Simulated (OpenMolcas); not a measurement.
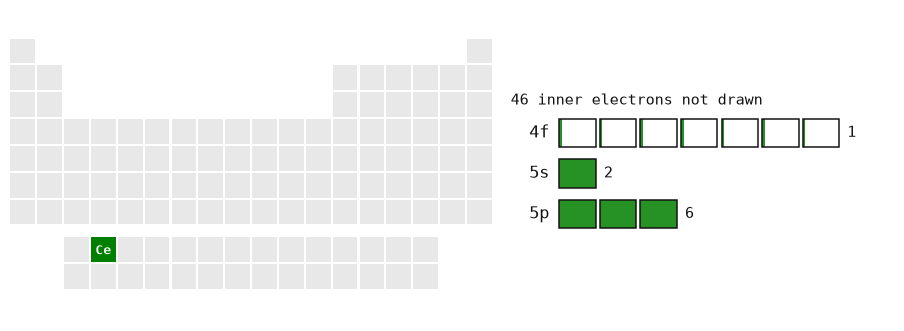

**Figure 1.** Left, the place of cerium in the periodic table; right, the outer shells of the leading configuration of the lowest level: a box for each of the 2l + 1 orbitals, shaded by the share of the shell that is filled, with the electron count at the right.

# Run report: Ce³⁺, multiconfigurational calculation

System: Ce³⁺, among 6 point charges of −1.5 e at 2.86 Å, octahedron (Oh), whose field is part of the energies.
Method: state-averaged SS-CASPT2, IPEA shift 0.25, imaginary shift 0.1 hartree, closed shells 5s 5p correlated, active space 1 electron in the shell 4f, basis ANO-RCC-VDZP, DKH2 scalar Hamiltonian, spin-orbit coupling by RASSI with atomic mean-field integrals (OpenMolcas).

Output (extracts):
```
--- CASPT2 ---
Orbital specifications:
      -----------------------

      Symmetry species                           1   2
                                                ag  au
      Frozen orbitals                           14   9
      Inactive orbitals                          1   3
      Active orbitals                            0   7
      Secondary orbitals                        21  13
      Deleted orbitals                           0   0
      Number of basis functions                 36  32
Type of calculation                        SS-CASPT2
      Fock operator                              state-specific
      IPEA shift                                 0.25
      Real shift                                 0.00
      Imaginary shift                            0.10
      The input orbitals will be transformed to quasi-canonical
Reference energy:       -8857.0466510623
      E2 (Non-variational):      -0.1703023156
      Shift correction:          -0.0001730747
      E2 (Variational):          -0.1704753903
      Total energy:           -8857.2171264526
      Residual norm:              0.0000004741
      Reference weight:           0.94996
      Contributions to the CASPT2 correlation energy
      Active & Virtual Only:         -0.0000000000
      One Inactive Excited:          -0.0250892163
      Two Inactive Excited:          -0.1452130993
Reference energy:       -8857.0454549876
      E2 (Non-variational):      -0.1710863648
      Shift correction:          -0.0001780394
      E2 (Variational):          -0.1712644042
      Total energy:           -8857.2167193919
      Residual norm:              0.0000005845
      Reference weight:           0.94932
      Contributions to the CASPT2 correlation energy
      Active & Virtual Only:         -0.0000000000
      One Inactive Excited:          -0.0258699687
      Two Inactive Excited:          -0.1452163961
::    CASPT2 Root  1     Total energy:  -8857.21712645
::    CASPT2 Root  2     Total energy:  -8857.21671939
::    CASPT2 Root  3     Total energy:  -8857.21677095
::    CASPT2 Root  4     Total energy:  -8857.21675717
::    CASPT2 Root  5     Total energy:  -8857.21474145
::    CASPT2 Root  6     Total energy:  -8857.21474139
::    CASPT2 Root  7     Total energy:  -8857.21474146
```

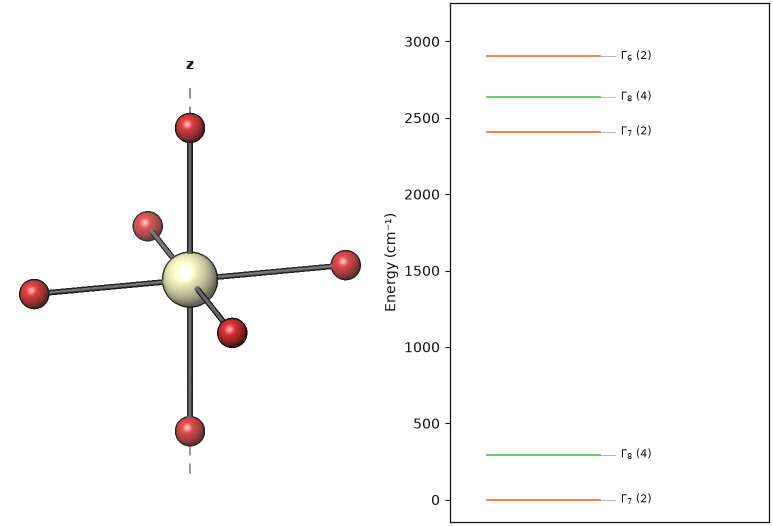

**Figure 2.** Ce³⁺ (4f) among 6 point charges of −1.5 e at 2.86 Å, arranged as: octahedron (Oh), with its levels. Labels give the representation in O, Td, D4 or D3 as the site allows (double group for half-integer spin) where it could be assigned and, in brackets, the degeneracy; spin-free states, where drawn, share the zero of the spin-orbit levels. The ground level is Γ₇, a Kramers doublet, 100 % from states of spin multiplicity 2, effective J = 2.50, with |mJ| = 3/2 the largest share (83 %). Its principal g values are 1.40, 1.40 and 1.40, isotropic. The next level lies at 294 cm⁻¹ (Γ₈). The lowest J multiplet spreads over 294 cm⁻¹.

Input file:
```
&GATEWAY
Coord
1

Ce 0.0 0.0 0.0
Basis=ANO-RCC-VDZP
Group=XYZ
NoMove
AngMom=0.0 0.0 0.0
AMFI
XField
3 Angstrom 0
2.860000 0.000000 0.000000 -1.500000
0.000000 2.860000 0.000000 -1.500000
0.000000 0.000000 2.860000 -1.500000
&SEWARD
&RASSCF
FileOrb=start.orb
Symmetry=2
Spin=2
nActEl=1 0 0
Inactive=15 12
Ras2=0 7
CIRoot=7 7 1
SDav=7
CIMx=300
Iter=120 100
PrWF=0.3
OrbListing=Nothing
MaxOrb=0
>>> COPY $Project.JobIph JOB001
&RASSI
NrOfJobIphs=1 7
1 2 3 4 5 6 7
IphNames
JOB001
EJob
SpinOrbit
DIPRint=1.0
SOCoupling=1000.0
Subsets=2
Property=9
'ANGMOM' 1 'ANGMOM' 2 'ANGMOM' 3 'MLTPL  1' 1 'MLTPL  1' 2 'MLTPL  1' 3
'AMFI' 1 'AMFI' 2 'AMFI' 3
SOProperty=3
'ANGMOM' 1 'ANGMOM' 2 'ANGMOM' 3
>>> COPY JOB001 $Project.JobIph
&CASPT2
Multistate=7 1 2 3 4 5 6 7
NoMult
Frozen=14 9
IPEA=0.25
Imaginary=0.1
MaxIter=60
WThr=0.0 0.3 0.05
PrWF=0.5
NoMix
```

The file start.orb holds starting orbitals from an earlier step. A driver script formed the levels outside the program, from RASSI's spin-orbit matrix and the CASPT2 energies (for multi-state variants, the effective Hamiltonian), averaged over the components of each term or state. The log and the time are those of the CASPT2 step.

Launched with:
```bash
OMP_NUM_THREADS=1 MOLCAS_MEM=2252 MOLCAS_PROJECT=a pymolcas a.inp > a.log  # once for each step of the input, in one work folder
```

Results in brief:

- outcome: converged
- energy of the lowest spin-free term: −8857.21713 hartree
- energy of the lowest spin-orbit level: −8857.22321 hartree
- CASPT2 correlation energy: −0.1705 hartree
- largest spread among components of a term: 11.3 cm⁻¹
- lowest reference weight: 0.949
- hardware: 1 thread of Intel Xeon (Sapphire Rapids), 128 GiB of memory available, shared host
- wall time: 1.2 s

Remarks:

Caveats: point charges have no covalency.
